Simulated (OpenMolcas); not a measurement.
# W²⁺ among point charges: CASSCF levels and susceptibility, part 2 of 2

Aim: the splitting of the states of W²⁺ in the field of 6 point charges, its lowest levels with spin-orbit coupling and its magnetic susceptibility.

OpenMolcas 26.06; ANO-RCC-VDZP, DKH2, active space 4 electrons in 5 orbitals (5d), orbitals: per spin and parity. Surroundings: 6 point charges of -1.5 e arranged as an octahedron (Oh), 1.75 Å from the ion. The active orbitals were held to one l.

## Step 6: RASSI: spin-orbit coupling between the states

a.inp

```
&RASSI
NrOfJobIphs=3 5 45 50
1 2 3 4 5
1 2 3 4 5 6 7 8 9 10 11 12 13 14 15 16 17 18 19 20 21 22 23 24 25 26 27
28 29 30 31 32 33 34 35 36 37 38 39 40 41 42 43 44 45
1 2 3 4 5 6 7 8 9 10 11 12 13 14 15 16 17 18 19 20 21 22 23 24 25 26 27
28 29 30 31 32 33 34 35 36 37 38 39 40 41 42 43 44 45 46 47 48 49 50
IphNames
JOB001
JOB002
JOB003
EJob
SpinOrbit
DIPRint=1.0
SOCoupling=1000.0
Subsets=2
Property=9
'ANGMOM' 1 'ANGMOM' 2 'ANGMOM' 3 'MLTPL  1' 1 'MLTPL  1' 2 'MLTPL  1' 3
'AMFI' 1 'AMFI' 2 'AMFI' 3
SOProperty=3
'ANGMOM' 1 'ANGMOM' 2 'ANGMOM' 3
```

Output:

```text
SPIN-FREE ENERGIES:
  (Shifted by EMIN (a.u.) =     -16132.3577841342)

 SF State       Relative EMIN(au)   Rel lowest level(eV)    D:o, cm**(-1)      L_eff

     6             0.0000000000        0.0000000000              0.0000         3.7
     7             0.0000000000        0.0000000000              0.0000         3.7
     8             0.0000000000        0.0000000000              0.0000         3.7
    51             0.0321723606        0.8754545316           7061.0170         4.4
    52             0.0321723606        0.8754545316           7061.0170         4.4
    53             0.0321723606        0.8754545316           7061.0170         4.4
    54             0.0356048576        0.9688575323           7814.3630         4.5
    55             0.0356048576        0.9688575323           7814.3630         4.5
     1             0.0718347084        1.9547219968          15765.8962         1.9
     2             0.0718347084        1.9547219968          15765.8962         1.9
    56             0.0732183802        1.9923736226          16069.5770         3.7
     9             0.1296453900        3.5278307814          28453.8742         3.8
    10             0.1296453900        3.5278307814          28453.8742         3.8
    11             0.1296453900        3.5278307814          28453.8742         3.8
    12             0.1299444112        3.5359675634          28519.5017         4.7
    13             0.1299444112        3.5359675634          28519.5017         4.7
    15             0.1327238412        3.6115997065          29129.5161         3.6
    16             0.1327238412        3.6115997065          29129.5161         3.6
    14             0.1327238412        3.6115997065          29129.5161         3.6
    17             0.1384608007        3.7677103276          30388.6332         3.9
    18             0.1443151605        3.9270155741          31673.5167         3.0
    20             0.1525112998        4.1500438868          33472.3613         2.9
    19             0.1525112998        4.1500438868          33472.3613         2.9
    57             0.1585690993        4.3148850086          34801.8946         5.0
    58             0.1585690993        4.3148850086          34801.8946         5.0
    59             0.1585690993        4.3148850086          34801.8946         5.0
    60             0.1595552278        4.3417189309          35018.3248         5.6
    61             0.1670671397        4.5461284676          36666.9989         4.5
    62             0.1670671397        4.5461284676          36666.9989         4.5
    63             0.1670671397        4.5461284676          36666.9989         4.5
    64             0.1745825408        4.7506329500          38316.4388         4.0
    65             0.1745825408        4.7506329500          38316.4388         4.0
    22             0.1870540201        5.0899991902          41053.6121         2.8
    21             0.1870540201        5.0899991902          41053.6121         2.8
    23             0.1870540201        5.0899991902          41053.6121         2.8
    24             0.1871613753        5.0929204724          41077.1738         3.0
    25             0.1871613753        5.0929204724          41077.1738         3.0
    26             0.1871613753        5.0929204724          41077.1738         3.0
    66             0.2025159351        5.5107393308          44447.1102         3.3
     4             0.2170475875        5.9061657368          47636.4393         2.0
Eigenvalues of complex Hamiltonian:
   -----------------------------------
  (Shifted by EMIN (a.u.) =     -16132.3577841342)

 SO State       Relative EMIN(au)   Rel lowest level(eV)    D:o, cm**(-1)     J-value

     1            -0.0124821821        0.0000000000              0.0000         3.2
     2            -0.0065379196        0.1617516229           1304.6148         3.2
     3            -0.0065379196        0.1617516224           1304.6148         3.2
     4            -0.0065379196        0.1617516222           1304.6148         3.2
     5            -0.0000861224        0.3373139700           2720.6206         2.9
     6            -0.0000861223        0.3373139701           2720.6206         3.0
     7            -0.0000861223        0.3373139706           2720.6207         3.1
     8            -0.0000778738        0.3375384245           2722.4310         2.6
     9            -0.0000778738        0.3375384248           2722.4310         3.1
    10             0.0304552264        1.1683864084           9423.6719         3.1
    11             0.0304552264        1.1683864084           9423.6719         3.7
    12             0.0304552264        1.1683864085           9423.6719         3.6
    13             0.0336539529        1.2554281888          10125.7112         2.8
    14             0.0336539529        1.2554281887          10125.7112         4.2
    15             0.0706580546        2.2623610929          18247.1728         2.3
    16             0.0709328767        2.2698393839          18307.4893         2.3
    17             0.0709328767        2.2698393838          18307.4893         2.3
    18             0.0709328767        2.2698393839          18307.4893         2.3
    19             0.0712155744        2.2775319790          18369.5342         2.3
    20             0.0712155744        2.2775319791          18369.5342         2.2
    21             0.0712243161        2.2777698537          18371.4528         2.4
    22             0.0715052402        2.2854141890          18433.1086         2.5
    23             0.0715052402        2.2854141892          18433.1086         1.7
    24             0.0715052402        2.2854141892          18433.1086         2.4
    25             0.0729596517        2.3249907426          18752.3150         2.8
    26             0.1234950915        3.7001301122          29843.5620         3.4
    27             0.1242630855        3.7210282940          30012.1172         3.6
    28             0.1242630855        3.7210282931          30012.1172         3.4
    29             0.1242630854        3.7210282928          30012.1172         3.6
    30             0.1264279954        3.7799384945          30487.2600         3.6
    31             0.1264279954        3.7799384941          30487.2600         3.2
    32             0.1264279954        3.7799384934          30487.2600         3.6
    33             0.1287759214        3.8438288139          31002.5702         3.3
    34             0.1287759213        3.8438288130          31002.5702         3.3
    35             0.1288488934        3.8458144851          31018.5857         3.9
    36             0.1288488934        3.8458144855          31018.5857         3.9
    37             0.1288488934        3.8458144846          31018.5857         3.9
    38             0.1306645531        3.8952211029          31417.0770         3.4
    39             0.1306645531        3.8952211030          31417.0770         3.4
    40             0.1306645531        3.8952211027          31417.0769         2.7
    41             0.1314967922        3.9178674816          31599.7323         3.1
Weights of the five most important spin-orbit-free states for each spin-orbit state.

 SO State  Total energy (au)           Spin-free states, spin, and weights
 -------------------------------------------------------------------------------------------------------
    1        -0.012482       6 1.0  0.3117    7 1.0  0.3117    8 1.0  0.3117   56 0.0  0.0253    1 2.0  0.0131
    2        -0.006538       8 1.0  0.4712    7 1.0  0.2922    6 1.0  0.2046    2 2.0  0.0171    1 2.0  0.0047
    3        -0.006538       6 1.0  0.4547    7 1.0  0.3584    8 1.0  0.1548    1 2.0  0.0144    2 2.0  0.0074
    4        -0.006538       8 1.0  0.3419    7 1.0  0.3174    6 1.0  0.3087    1 2.0  0.0136    2 2.0  0.0082
    5        -0.000086       8 1.0  0.4227    6 1.0  0.3297    7 1.0  0.1893   51 0.0  0.0297   53 0.0  0.0095
    6        -0.000086       8 1.0  0.4261    6 1.0  0.2759    7 1.0  0.2398   52 0.0  0.0204   53 0.0  0.0129
    7        -0.000086       7 1.0  0.5127    6 1.0  0.3362    8 1.0  0.0930   52 0.0  0.0188   53 0.0  0.0172
    8        -0.000078       8 1.0  0.4974    7 1.0  0.2927    6 1.0  0.1626   54 0.0  0.0209    1 2.0  0.0076
    9        -0.000078       6 1.0  0.4725    7 1.0  0.3425    8 1.0  0.1377   55 0.0  0.0209    1 2.0  0.0076
   10         0.030455      53 0.0  0.9337    6 1.0  0.0193    7 1.0  0.0182   18 1.0  0.0058    8 1.0  0.0031
   11         0.030455      52 0.0  0.8144   51 0.0  0.1194    7 1.0  0.0220    8 1.0  0.0173   18 1.0  0.0058
   12         0.030455      51 0.0  0.8144   52 0.0  0.1195    8 1.0  0.0202    6 1.0  0.0199   18 1.0  0.0058
```

These steps: 36 s of run time, 1 thread, shared host.

Spin-free states, with their symmetry labels:

```tsv
state	degeneracy	E (cm-1)	free-ion L (%)
3T1	3	0	H (36)
1T2	3	7061	G (49)
1E	2	7814	I (47)
5E	2	15766	D (100)
1A1	1	16070	G (50)
3T1	3	28454	H (46)
3E	2	28520	H (81)
3T2	3	29130	F (56)
3A1	1	30389	G (100)
3A2	1	31674	F (100)
3E	2	33472	D (61)
1T2	3	34802	I (59)
1A2	1	35018	I (86)
1T1	3	36667	G (41)
1E	2	38316	D (38)
3T2	3	41054	F (50)
3T1	3	41077	P (40)
1A1	1	44447	G (72)
5T2	3	47636	D (100)
1T1	3	48053	G (65)
1T2	3	49734	F (45)
3T1	3	61445	H (60)
3T2	3	61634	H (61)
3E	2	63098	G (47)
```

With spin-orbit coupling:

```
E (cm-1)  Degeneracy  Label  2S+1
     0.0           1     A1     3
    1305           3     T1     3
    2721           3     T2     3
    2722           2      E     3
    9424           3     T2     1
   10126           2      E     1
   18247           1     A2     5
   18307           3     T2     5
   18370           2      E     5
   18371           1     A1     5
   18433           3     T1     5
   18752           1     A1     1
   29844           1     A1     3
   30012           3     T1     3
   30487           3     T1     3
   31003           2      E     3
   31019           3     T2     3
   31417           3     T1     3
   31600           3     T2     3
   31714           2      E     3
   32088           3     T2     3
   32709           1     A2     3
   32903           3     T1     3
   33952           3     T2     3
```

The table of states holds 24 of 43 computed; the rest, higher up, is left out.

Powder χT (cm³ K/mol): 0.00 at 2 K, 0.01 at 5 K, 0.02 at 10 K, 0.04 at 20 K, 0.11 at 50 K, 0.21 at 100 K, 0.32 at 150 K, 0.42 at 200 K, 0.53 at 250 K, 0.63 at 300 K.

A ligand-field fit to the states below 45000 cm-1 gives 10Dq = 30561 cm-1, B = 607 cm-1 and C = 2321 cm-1 (C/B = 3.82), with a deviation of 175 cm-1.

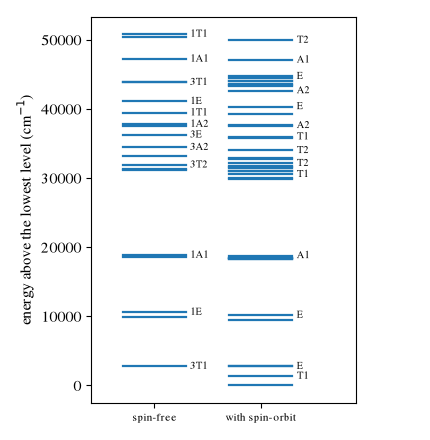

The states in the field without (left) and with (right) spin-orbit coupling.

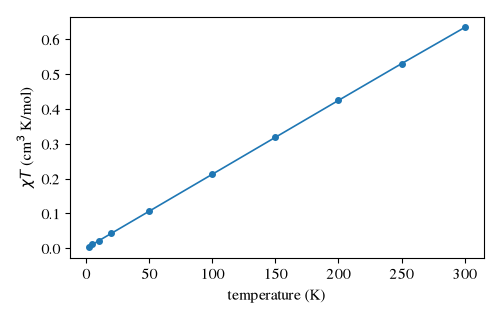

χT against temperature.

Orbitals of the lowest block (energies include the constant potential of the surroundings):

```tsv
shell	space	energy (hartree)	mean occupation	⟨r²⟩ (bohr²)
1s	inactive	-2561.6421	2.000	0.000431
2s	inactive	-445.9855	2.000	0.00704
2p	inactive	-391.3252	6.000	0.00582
3s	inactive	-103.4872	2.000	0.0460
3p	inactive	-86.8983	6.000	0.0466
3d	inactive	-67.0247	10.000	0.0390
4s	inactive	-20.9728	2.000	0.229
4p	inactive	-15.4022	6.000	0.259
4d	inactive	-8.0517	10.000	0.304
4f	inactive	0.1304	14.000	0.444
5s	inactive	-1.4510	2.000	1.32
5p	inactive	0.0553	6.000	1.76
5d	RAS2		4.000	5.45
```

## Step 7: Summary of results

What follows sums up all 2 parts.

| quantity | value |
| --- | --- |
| method | CASSCF |
| spin-free ground state | 3T1, 3-fold in its orbital part |
| first state of the same spin within the active space | 3T1 at 28500 cm⁻¹ |
| lowest level | 1-fold A1 |
| next level | 1304.6 cm⁻¹ |
| χT at 300 K | 0.63 cm³ K/mol |
| effective moment at 300 K | 2.25 μB |

What this shows: The spin-free ground state (3T1) comes to 36 % from free-ion H terms and has less than the highest spin computed. χT at 300 K is 0.63, against 1.00 cm³ K/mol for the spin alone, so spin-orbit coupling lowers it. A ligand-field fit to the states below 45000 cm-1 gives 10Dq = 30561 cm-1, B = 607 cm-1 and C = 2321 cm-1 (C/B = 3.82), with a deviation of 175 cm-1. The field of point charges can differ much from that of real complexes. With metal d orbitals alone active, the gaps between spin states are rough; where two lie within a few thousand cm-1, their order is open. This is an electrostatic model: the charges have no orbitals.

The OpenMolcas run behind this took 36 s of wall time on one thread (processor not recorded).
